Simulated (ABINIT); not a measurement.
# Electron bands of Be₃N₂

Be₃N₂ in the trigonal space group R3m, with a = 2.840 Å and c = 14.599 Å. These bands were computed with LDA in ABINIT (a plane-wave cutoff of 1034 eV). Dots are the computed points. Zero is the top of the valence band.

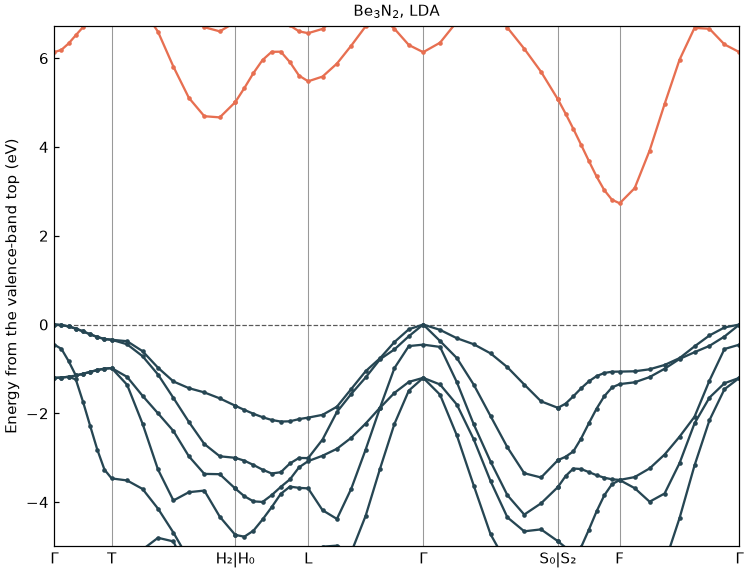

Along this path the valence-band top lies at Γ and the conduction-band bottom at F. That makes an indirect gap of 2.73 eV. Vertical transitions start at 3.79 eV, at F. LDA as a rule gives too small a gap, so the measured one is probably larger. The run says nothing on whether this crystal structure is the stable one.

| point | highest filled (eV) | lowest empty (eV) | difference (eV) |
| --- | --- | --- | --- |
| Γ | 0.00 | 6.14 | 6.14 |
| T | −0.34 | 7.02 | 7.36 |
| H₂ | −1.83 | 5.01 | 6.84 |
| H₀ | −1.83 | 5.01 | 6.84 |
| L | −2.10 | 5.48 | 7.58 |
| S₀ | −1.88 | 5.07 | 6.95 |
| S₂ | −1.88 | 5.07 | 6.95 |
| F | −1.06 | 2.73 | 3.79 |

Some of these levels lie outside the frame of the plot.

Measured cost of this study's runs, whether or not they are used above (ABINIT, LDA, Be3N2, 5 atoms, cutoff 38 Ha), all on 4 MPI ranks of Arm Neoverse V2, shared host:

| run | k-mesh | wall time |
| --- | --- | --- |
| SCF | 8×8×8 | 47 s |
| bands | – | 19 s |

Each time is that of one step. Some steps read the files of earlier runs, which need not all be listed here.
